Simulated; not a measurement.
# Mode Grüneisen parameters of K

K in the cubic space group Im3̄m; a = 5.215 Å. Phonons computed with PBEsol by linear response on a 4 × 4 × 4 mesh of wavevectors (a plane-wave cutoff of 420 eV and 12 × 12 × 12 k-points).

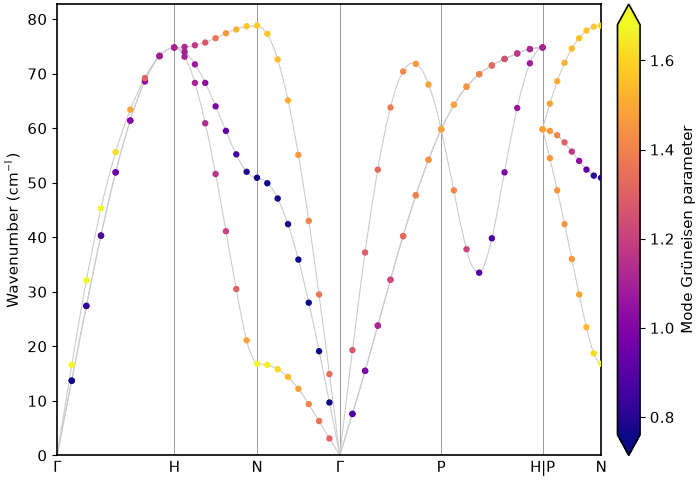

The Grüneisen parameter of a mode, −d ln ω / d ln V, tells how its frequency responds to a change of volume; here it comes from phonons at 98.5 and 101.5 % of the volume. Apart from Γ itself it runs on this path from 0.75 (between Γ and N, about 25 % of the way from Γ, 19.1 cm⁻¹) to 1.71 (between Γ and H, about 12 % of the way from Γ, 16.6 cm⁻¹). All the modes shown soften when the crystal expands.

Cost of the run (DFPT phonons, PBEsol, K, 1 atom, k-mesh 12×12×12, cutoff 420 eV, q-mesh 4×4×4): 82 s of wall time on 4 threads of Arm Neoverse V1, shared host.
